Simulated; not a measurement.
# Y_i (4-fold void) in YF3 (Pnma), charge +1, part 2 of 2

Wanted: the geometry of Y_i (4-fold void) at charge +1 in YF3 (Pnma), and the states that it brings. We take a cell of 64 host atoms with 1 Y put in.

Plane-wave PAW DFT, PBEsol; relaxation and single points of a defect supercell at fixed charge in a uniform background.

So far: The structure; Relaxing the atoms, PBEsol.

## (3) Levels and charges at this geometry

Level of this step: plane-wave PAW DFT, PBEsol; single point of a charged defect supercell on the structure relaxed with PBEsol.

Defect states can disperse in a cell of this size, so the energy is taken again at a 2×2×2 shifted mesh, on the relaxed structure. This run also reports how far each state near the gap is spread.

The sampling is now a 2×2×2 shifted mesh.

qp1.point/input.yaml

```yaml
crystal:
  checkpoint: "../qp1.relax.run"
  host: checkpoint
total_charge: 1
basis:
  ecutwfc: 420
  xc_grid: 2
hamiltonian:
  xc: pbesol
kpoints:
  mp_grid: { grid: [2, 2, 2], shift: [0.5, 0.5, 0.5] }
scf:
  occupations: { method: fermi_dirac, width: 0.01 }
  max_iter: 60
output:
  forces: true
  eigenvalues: true
  charged_corrections:
    epsilon: [2.82, 2.74, 2.68]
    static_epsilon: [10.04, 9.91, 15.72]
    defect_position: [0.287349, 0.217469, 0.00173]
  eigenstates: { localisation: true }
  populations: true
  band_densities: [{ bands: [v1, v1] }, { bands: [c1, c1] }]
  write_density: true
  write_potential: true
  volumetric_format: npy
  elf: true
checkpoint:
  read: "../qp1.relax.run"
  write: "../qp1.point.run"
  compress: false
  write_wavefunctions: false
  write_every: 100000
```

Started as:

```bash
dft run input.yaml --threads 4 --pin off --max-ram 7536MiB --backend cpu --events-out ev --progress --plain --runs-dir out
```

Numbers of over 12 decimals in the logs are rounded to 6 here.

What it wrote:

```text
[...]
crystal.checkpoint: the structure is that of <dir>, a `relax` run, at its step 9: its result, under pbesol at a charge of 1 e; 65 atoms read, 0 with a starting moment; crystal.structure_sha256 for this input is
[...]
Crystal: 65 atoms, lattice volume = 756.720 Å³
Basis set: ecut = 420 eV, 14795 PW (Γ), exchange–correlation on 128×128×120 points (8 copies of the dense FFT grid, shifted against one another)
Bands: 326, of which v1, the nominal top of the filled ones, is band 261 counted from 1 (260 counted from 0)
Symmetry: 1 space group operations
[...]
k-points: 4 of 8 (time reversal used)
[...]
Stability of the state it starts from, as read at its close in the unpolarized treatment: not read negative (Ritz values of 1 − χ₀K, real part plus size of imaginary part, from 1.1 to 3.4, by its mixing steps under no symmetry)
[...]
iter 1 solved again at ethr=3.05e-8 eV; its pass at ethr=3.10e-3 eV (dr2=1.59e-4 eV) is discarded
[...]
SCF iter   5: F=-103075.805723 eV  HF=-103075.805723 eV  |F-HF|=1.40e-8  |Δ(HF+E_count)|=   1.03e-7  Δρ=2.53e-6  dr2=3.17e-8  ethr=1.92e-11  ⟨swp⟩=8.0  Hψ=7220  notcnv=0
SCF 1 converged in 5 iterations: F = -103075.805723 eV  dr2 = 3.17e-8
[...]
SCF converged after 5 iterations
Free energy (F): -103075.805723 eV
[...]
Internal energy: -103075.805723 eV  (E = F + TS)
E sigma→0 (E₀):  -103075.805723 eV
Fermi energy:    12.681227 eV
[...]
--- Forces (eV/Å), atoms counted from 1 ---
  atom   1  Y     -0.00040496     0.00200193    -0.00562957
  atom   2  Y     -0.00166347    -0.00363125    -0.00248743
  [... 4 atoms left out ...]
  atom   7  Y     -0.00936725     0.00010485     0.00519619
  [... 1 atom left out ...]
  atom   9  F     -0.00342160    -0.00170805     0.00344012
  [... 9 atoms left out ...]
  atom  19  F      0.00001259     0.01013013     0.00827019
  [... 9 atoms left out ...]
  atom  29  F      0.00269680    -0.00494745     0.00182276
  [... 7 atoms left out ...]
  atom  37  Y     -0.00299048    -0.01264885     0.00102099
  [... 3 atoms left out ...]
  atom  41  F     -0.00208604    -0.00276396     0.00025116
  [... 1 atom left out ...]
  atom  43  F      0.00463099     0.00210530    -0.00029771
  [... 9 atoms left out ...]
  atom  53  F     -0.00426397    -0.00877411    -0.00523059
  [... 9 atoms left out ...]
  atom  63  F      0.00060362    -0.00367868    -0.00541207
  [... 1 atom left out ...]
  atom  65  Y      0.00012737     0.00348539     0.00166916
  max |Σ_I F_I| component: 1.11e-5 eV/Å
[...]
F Makov-Payne    = n/a  (the rows are of the electrons' constant alone; dft place-levels tells what screens the charge)
[...]
--- Band table (eV) ---
[...]
[... further k-points left out ...]
--- Löwdin populations: 65 sites ---
  site symbol       q [e]
     0      Y      9.6143
     1      Y      9.6402
  [... 4 atoms left out ...]
     6      Y      9.6641
  [... 1 atom left out ...]
     8      F      7.3929
  [... 9 atoms left out ...]
    18      F      7.3788
  [... 9 atoms left out ...]
    28      F      7.3961
  [... 7 atoms left out ...]
    36      Y      9.8241
  [... 3 atoms left out ...]
    40      F      7.4159
  [... 1 atom left out ...]
    42      F      7.3961
  [... 9 atoms left out ...]
    52      F      7.3786
  [... 9 atoms left out ...]
    62      F      7.3929
  [... 1 atom left out ...]
    64      Y     10.3515
  spilling = 0.002640 (of n_electrons = 522.000000)
--- Band densities, each state counted as filled ---
  window                                       electrons  max residual (eV)  cut levels
  bands: [v1, v1]                               2.000000             1.8e-9           0
  bands: [c1, c1]                               2.000000             8.9e-5           0
```

It took 2 min on 4 threads of Arm Neoverse N1, shared host; peak memory 4.4 GiB; 7.9 min of CPU time.

In the SCF lines HF is the Harris–Foulkes energy and dr2 the Hartree energy of the density residual, in eV; the loop may stop once dr2 is under the threshold and the program's other checks hold. Hψ counts applications of the Hamiltonian.

Under PBEsol at a 2×2×2 shifted mesh the largest force component on this structure is 0.02 eV/Å.

From eigenstates.tsv, first k-point; energies on the run's zero. The participation number counts the atoms that a state is spread over, of 65; bands count from 0.

```tsv
spin	band	energy (eV)	occupation	participation	largest share on	share
both	255	5.935	2.00	30.7	F24	0.08
both	256	5.958	2.00	20.0	F52	0.11
both	257	6.012	2.00	18.9	F10	0.10
both	258	6.037	2.00	18.2	F45	0.12
both	259	6.067	2.00	15.2	F57	0.13
both	260	12.240	2.00	5.6	Y65	0.33
both	261	13.126	0.00	7.1	Y65	0.33
both	262	13.759	0.00	10.6	Y3	0.20
both	263	13.781	0.00	12.7	Y65	0.20
both	264	14.070	0.00	23.0	Y35	0.12
both	265	14.137	0.00	29.6	Y8	0.08
```

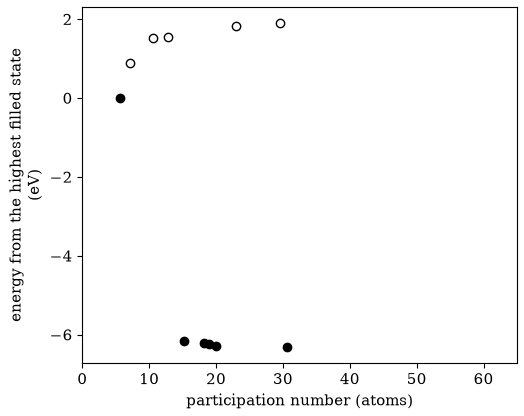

States next to the filling edge at the first k-point: energy against spread. Filled marks are occupied, open marks empty.

Under PBEsol at the first k-point of a 2×2×2 shifted mesh, the highest filled state is spread over 6 of 65 atoms, and the lowest empty one, 0.89 eV above it, is spread over 7 of 65 atoms.

Valence electrons by atom (Löwdin), nearest atoms first, with the excess over far atoms of the same element, which can also hold differences between inequivalent host sites (the log counts sites from 0):

```tsv
atom	distance from the centre (Å)	electrons	excess
Y65	0.44	10.352	0.727
F43	1.88	7.396	-0.016
F9	1.94	7.393	-0.019
F53	2.12	7.379	-0.034
F19	2.22	7.379	-0.033
F63	2.49	7.393	-0.019
F29	2.72	7.396	-0.016
Y7	2.79	9.664	0.039
```

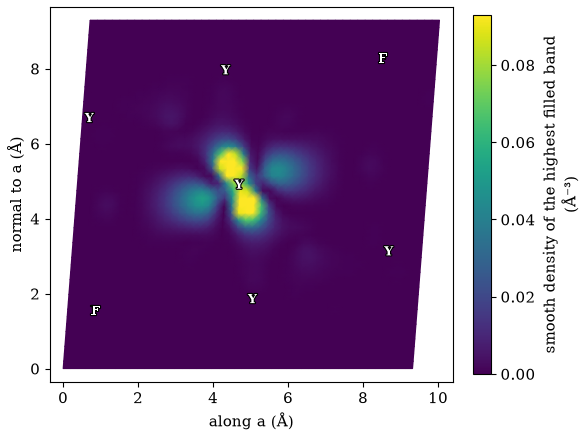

Smooth density of the highest filled band in the ab plane at fractional z = 0.002, through the centre, with atoms of Y and F within 0.45 Å of it.

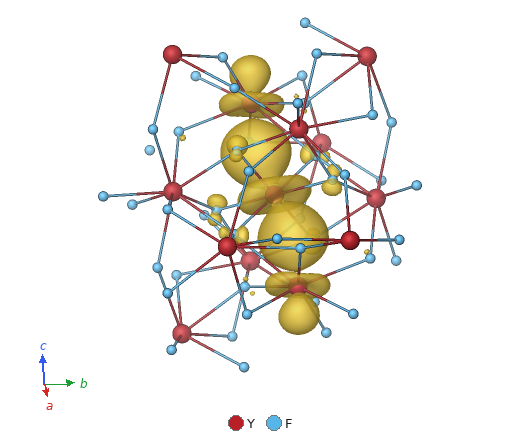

Surface of smooth density of the highest filled band = 0.032 Å⁻³, which holds about 70 % of the integral of its size. Atoms within 5.5 Å of the centre are drawn. Bonds to atoms that aren't drawn are left out.

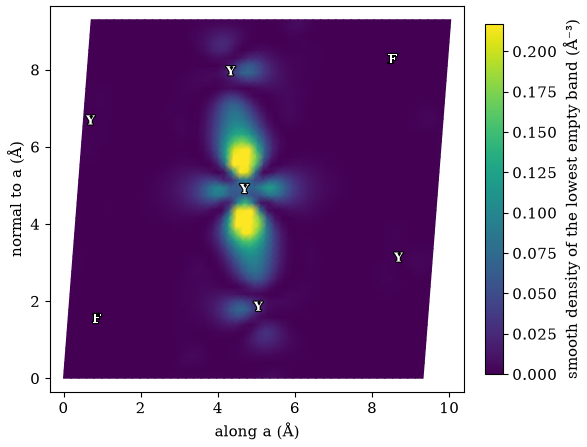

Smooth density of the lowest empty band in the ab plane at fractional z = 0.002, through the centre, with atoms of Y and F within 0.45 Å of it.

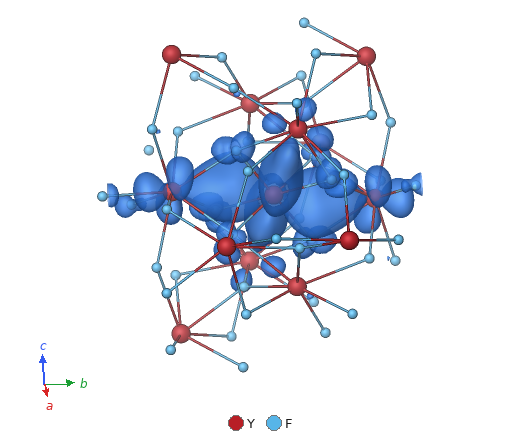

Surface of smooth density of the lowest empty band = 0.018 Å⁻³, which holds about 70 % of the integral of its size. Atoms within 5.5 Å of the centre are drawn. Bonds to atoms that aren't drawn are left out.

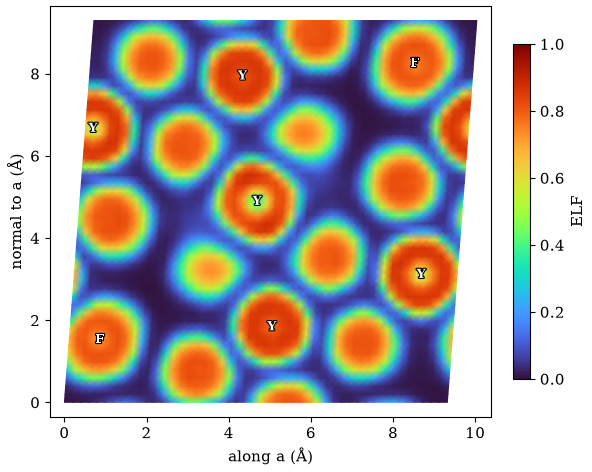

ELF in the ab plane at fractional z = 0.002, through the centre, with atoms of Y and F within 0.45 Å of it. It is the smooth field of the valence electrons, not physical close to the nuclei.

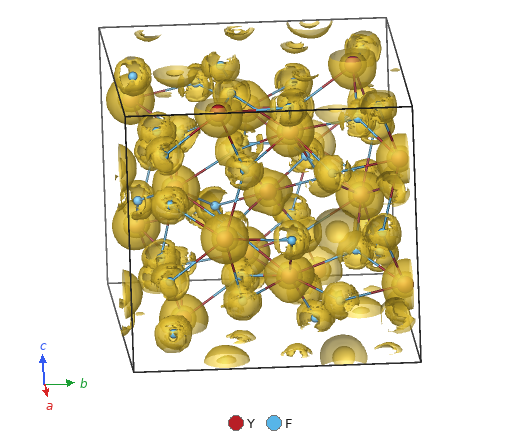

Surface of ELF = 0.81.

## (4) Outcome

```
charge                                                                 : +1
total moment                                                           : none, the run has no spin polarisation
energy gained in the first finished relaxation of this state as set up : 10.88 eV, from the start as set up
largest displacement from the places given at the start                : 0.52 Å
neighbours of Y65                                                      : F 2.13, F 2.13, F 2.19, F 2.19, F 2.30, F 2.30 Å
highest filled state at the first k-point                              : spread over 6 of 65 atoms
lowest empty state at the first k-point                                : 0.89 eV above it, spread over 7 of 65 atoms
```

What this shows: At charge +1 the cell relaxes by 10.88 eV from its start (a figure that depends in part on that start) in its first finished relaxation; after the last one (PBEsol) atoms stand up to 0.52 Å from the places given at the start; at the first k-point the highest filled state is spread over 6 of 65 atoms and the lowest empty one lies 0.89 eV above it. The energy fell by 10.877 eV from the randomly displaced start; against the sites as typed, F53 ends farthest off, by 0.52 Å, once the mean shift is taken out. Keep in mind: the images are only 8.7 Å apart; PBEsol makes the gap too small and tends to spread out bound carriers.

[Logs are printed without paths, hosts, clocks, repeated set-up lines and the standing remarks that a program may print on its own settings, such as how far it seeks lower states.]

[Hosts, paths, dates, database ids (printed as entryN), source tags and the programs' standing remarks are cut or masked in the printed files.]

[A defect's name tells the site on which it was built; relaxed atoms can leave that site.]

[For some hosts the program warned that the k-mesh of the response run may be too coarse for force constants and the static dielectric constant; such warnings are not shown here.]
